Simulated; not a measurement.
# BSiH₅ (singlet): one geometry, many settings at distance B1–H4 along a hydrogen transfer = 1.427 Å

What do other methods and options give for BSiH₅ (singlet) at this geometry, and how long do they take?

The runs use an electronic-structure code, Gaussian basis; the settings change from run to run.

11 further runs of the same task are left out: 1 for a mislabelled method, 9 that didn't finish, 1 set aside as unsound or not needed.

## (1) What is computed

The geometry derives from fragments relaxed apart (PBE0/def2-TZVP) and kept rigid, so it is no stationary point. A hydrogen atom is moved between rigid fragments.

7 atoms, charge 0, spin multiplicity 1.

Atoms are counted from 1 here; the program's logs count them from 0.

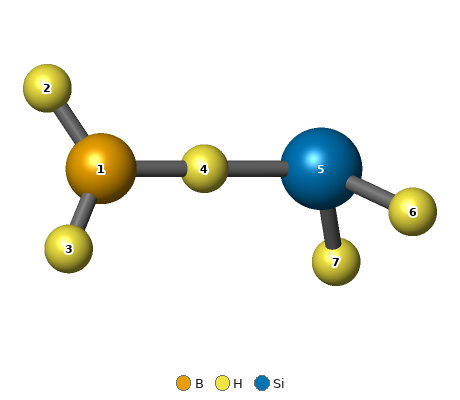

The structure; boron amber, hydrogen yellow, silicon blue; atoms are numbered from 1 in the order of the file.

## (2) CCSD(T) on RHF/STO-3G

Input file in.yaml:

```yaml
crystal:
  periodic: [false, false, false]
  atoms:
    - {symbol: B, position_ang: [-2.118253, 0.040114, 0.000000]}
    - {symbol: H, position_ang: [-2.714986, 1.073685, 0.000000]}
    - {symbol: H, position_ang: [-2.714986, -0.993457, 0.000000]}
    - {symbol: H, position_ang: [-0.691253, 0.040114, 0.000000]}
    - {symbol: Si, position_ang: [0.924747, 0.040114, 0.000000]}
    - {symbol: H, position_ang: [1.536928, -0.834170, 1.090012]}
    - {symbol: H, position_ang: [1.536928, -0.834170, -1.090012]}
basis:
  gaussian: {orbitals: STO-3G}
magnetization: {spin_polarized: false}
correlation: {method: ccsd_t, electrons: valence}
output: {forces: true}
```

Launch:

```
dft run in.yaml --threads 1 --pin off --events-out ev --progress --plain --max-ram 2393MiB
```

The program printed, shortened:

```text
Functional definition: HF
  name "HF"
  cite "Fock, Z. Phys. 61, 126 (1930) doi:10.1007/BF01340294"
  parent pbe
[...]
222 factors; integrals over basis functions are off by at most 5.2e-5 eV
[...]
mean field -8508.03606196 eV, -312.6645583232 hartree, gradient 1.3e-6 eV, S^2 0.000000; 0 other end points of the search recorded, 0 dependent functions left out; unrestricted orbitals would lower it
6 core orbitals not correlated: weight in the atoms' cores, before any rotation towards them, 1.000 or more for the frozen orbitals, at most 0.000 for the correlated occupied ones
reference -8508.03606196 eV, -312.6645583232 hartree; 6, 6 occupied and 7, 7 virtual orbitals, 222 factors
second order -2.21926317 eV of doubles, -0.00000000 eV of singles
cycle   1  -2.87526377 eV  change   -6.6e-1 eV  update   7.8e-2
[...]
cycle  12  -3.31980100 eV  change   -4.6e-7 eV  update   1.6e-6
perturbative correction -0.03370498 eV, -0.0012386351 hartree
[...]
Total energy: -8511.38956794 eV, -312.7877973947 hartree
Atom 0 at    -2.118253     0.040114     0.000000 Å, force     1.194609    -0.582263     0.000000 eV/Å
Atom 1 at    -2.714986     1.073685     0.000000 Å, force     0.293598    -0.104252     0.000000 eV/Å
Atom 2 at    -2.714986    -0.993457     0.000000 Å, force     0.111613     0.142777    -0.000000 eV/Å
Atom 3 at    -0.691253     0.040114     0.000000 Å, force    -4.100284     0.100519    -0.000000 eV/Å
Atom 4 at     0.924747     0.040114     0.000000 Å, force     4.247530     0.040795     0.000000 eV/Å
Atom 5 at     1.536928    -0.834170     1.090012 Å, force    -0.873533     0.201213    -0.483708 eV/Å
Atom 6 at     1.536928    -0.834170    -1.090012 Å, force    -0.873533     0.201213     0.483708 eV/Å
Dipole moment:    -0.213492     0.025775    -0.000000 e Å
```

Wall time 0.24 s (1 thread of Arm Neoverse V2, shared host).

From the report: correlation -3.3535 eV; T1 0.013; largest double amplitude 0.19.

## (3) CISD/cc-pVDZ

in.yaml, as its differences from that of step 2:

```diff
@@ -11,5 +11,4 @@
 basis:
-  gaussian: {orbitals: STO-3G}
-magnetization: {spin_polarized: false}
-correlation: {method: ccsd_t, electrons: valence}
+  gaussian: {orbitals: cc-pVDZ, fitting: {mean_field: def2-universal-jkfit}}
+correlation: {active_space: {ras: {orbitals: [6, 0, 45], electrons: 12, max_holes: 2, max_particles: 2}, fixed_orbitals: true}}
 output: {forces: true}
```

Launched as before.

The program printed, shortened:

```text
Functional definition: HF
  name "HF"
  cite "Fock, Z. Phys. 61, 126 (1930) doi:10.1007/BF01340294"
  parent pbe
[...]
293 factors; integrals over basis functions are off by at most 3.7e-1 eV
[...]
mean field -8608.48757455 eV, -316.3560833223 hartree, gradient 2.9e-6 eV, S^2 0.000000; 1 other end points of the search recorded, 0 dependent functions left out
reference -8608.48757455 eV, -316.3560833223 hartree; 12, 12 occupied and 45, 45 virtual orbitals, 293 factors
state -8614.53136588 eV, -316.5781885571 hartree
[...]
Total energy: -8614.53136588 eV, -316.5781885571 hartree
Atom 0 at    -2.118253     0.040114     0.000000 Å, force     1.215577    -0.809974    -0.000000 eV/Å
Atom 1 at    -2.714986     1.073685     0.000000 Å, force     0.418907     0.384680     0.000000 eV/Å
Atom 2 at    -2.714986    -0.993457     0.000000 Å, force     0.076421    -0.259999     0.000000 eV/Å
Atom 3 at    -0.691253     0.040114     0.000000 Å, force    -3.709236     0.032760    -0.000000 eV/Å
Atom 4 at     0.924747     0.040114     0.000000 Å, force     3.408389     1.258942     0.000000 eV/Å
Atom 5 at     1.536928    -0.834170     1.090012 Å, force    -0.705029    -0.303204     0.188718 eV/Å
Atom 6 at     1.536928    -0.834170    -1.090012 Å, force    -0.705029    -0.303204    -0.188718 eV/Å
Dipole moment:    -0.609037    -0.046217    -0.000000 e Å
```

Wall time 2.4 s (1 thread of Arm Neoverse V2, shared host); peak memory 0.27 GiB.

From the report: 53,881 determinants.

## (4) BCCD on UHF/cc-pVDZ

in.yaml, as its differences from that of step 3:

```diff
@@ -11,4 +11,5 @@
 basis:
-  gaussian: {orbitals: cc-pVDZ, fitting: {mean_field: def2-universal-jkfit}}
-correlation: {active_space: {ras: {orbitals: [6, 0, 45], electrons: 12, max_holes: 2, max_particles: 2}, fixed_orbitals: true}}
-output: {forces: true}
+  gaussian: {orbitals: cc-pVDZ}
+magnetization: {spin_polarized: true, initial_magnetization: 0}
+hamiltonian: {pseudopotentials: {relativity: none}}
+correlation: {method: bccd, electrons: outside_noble_gas}
```

Same command.

The program printed, shortened:

```text
Functional definition: HF
  name "HF"
  cite "Fock, Z. Phys. 61, 126 (1930) doi:10.1007/BF01340294"
  parent pbe
[...]
529 factors; integrals over basis functions are off by at most 1.2e-3 eV
[...]
mean field -8608.55129468 eV, -316.3584249937 hartree, gradient 5.4e-6 eV, S^2 0.369211; 11 other end points of the search recorded, 0 dependent functions left out
determinant -8608.55129468 eV, -316.3584249937 hartree, with singles and doubles -8615.11862072 eV, -316.5997697743 hartree
determinant -8607.60953515 eV, -316.3238159693 hartree, with singles and doubles -8613.77387505 eV, -316.5503512825 hartree
determinant -8606.88195066 eV, -316.2970777327 hartree, with singles and doubles -8613.37899035 eV, -316.5358395372 hartree
6 core orbitals not correlated: weight in the atoms' cores, before any rotation towards them, 1.000 or more for the frozen orbitals, at most 0.000 for the correlated occupied ones
reference -8608.55129468 eV, -316.3584249937 hartree; 6, 6 occupied and 45, 45 virtual orbitals, 529 factors
second order -5.09158241 eV of doubles, -0.00000000 eV of singles
cycle   1  -6.61510302 eV  change   -4.8e-2 eV  update   3.1e-2
[...]
cycle  14  -6.60538392 eV  change    8.2e-6 eV  update   1.2e-5
Total energy: -8615.15667859 eV, -316.6011683753 hartree
```

Wall time 7 s (1 thread of Arm Neoverse V2, shared host).

From the report: ⟨S²⟩ of the determinant 0.369 (pure singlet: 0.00); correlation -6.6054 eV; largest double amplitude 0.10.

## (5) HF/6-31G*

in.yaml, as its differences from that of step 4:

```diff
@@ -11,5 +11,6 @@
 basis:
-  gaussian: {orbitals: cc-pVDZ}
+  gaussian: {orbitals: "6-31G*"}
 magnetization: {spin_polarized: true, initial_magnetization: 0}
-hamiltonian: {pseudopotentials: {relativity: none}}
-correlation: {method: bccd, electrons: outside_noble_gas}
+hamiltonian: {xc: hf}
+scf: {lower_state_search: full}
+output: {forces: true, orbitals: {seedname: orbitals}}
```

Same command.

The program printed, shortened:

```text
Functional definition: HF
  name "HF"
  cite "Fock, Z. Phys. 61, 126 (1930) doi:10.1007/BF01340294"
  parent pbe
[...]
464 factors; integrals over basis functions are off by at most 9.9e-4 eV
[...]
mean field -8607.97324338 eV, -316.3371820005 hartree, gradient 4.2e-5 eV, S^2 0.342346; 4 other end points of the search recorded, 0 dependent functions left out
[...]
reference -8607.97324338 eV, -316.3371820005 hartree; 12, 12 occupied and 32, 32 virtual orbitals, 464 factors
Total energy: -8607.97324338 eV, -316.3371820005 hartree
Atom 0 at    -2.118253     0.040114     0.000000 Å, force     0.443507    -0.649759    -0.000000 eV/Å
Atom 1 at    -2.714986     1.073685     0.000000 Å, force     0.597081    -0.026113    -0.000000 eV/Å
Atom 2 at    -2.714986    -0.993457     0.000000 Å, force     0.316179     0.120731     0.000000 eV/Å
Atom 3 at    -0.691253     0.040114     0.000000 Å, force    -3.624758    -0.025174     0.000000 eV/Å
Atom 4 at     0.924747     0.040114     0.000000 Å, force     3.911266     0.492896    -0.000000 eV/Å
Atom 5 at     1.536928    -0.834170     1.090012 Å, force    -0.821637     0.043709     0.045085 eV/Å
Atom 6 at     1.536928    -0.834170    -1.090012 Å, force    -0.821637     0.043709    -0.045085 eV/Å
Dipole moment:    -0.596792    -0.050113    -0.000000 e Å
```

Run time: 0.79 s. Hardware: 1 thread of Arm Neoverse V2, shared host.

From the report: ⟨S²⟩ of the determinant 0.342 (pure singlet: 0.00).

## (6) The runs in one table

| level | correlated | functions | energy (eV) | time |
| --- | --- | --- | --- | --- |
| CCSD(T) on RHF/STO-3G | valence | 19 | -8511.3896 | 0.24 s |
| CISD/cc-pVDZ | valence | 57 | -8614.5314 | 2.4 s |
| BCCD on UHF/cc-pVDZ | outside noble gas | 57 | -8615.1567 | 7 s |
| HF/6-31G* |  | 44 | -8607.9732 | 0.79 s |

## (7) Outcome

```
quantity                          value
    runs                              4
quickest  CCSD(T) on RHF/STO-3G, 0.24 s
 slowest       BCCD on UHF/cc-pVDZ, 7 s
```

**Reading.** Total energies in different bases, with other cores or another treatment of relativity can't be set against each other. BCCD on UHF/cc-pVDZ took 29 times as long as CCSD(T) on RHF/STO-3G; the jobs differ in more than the method.
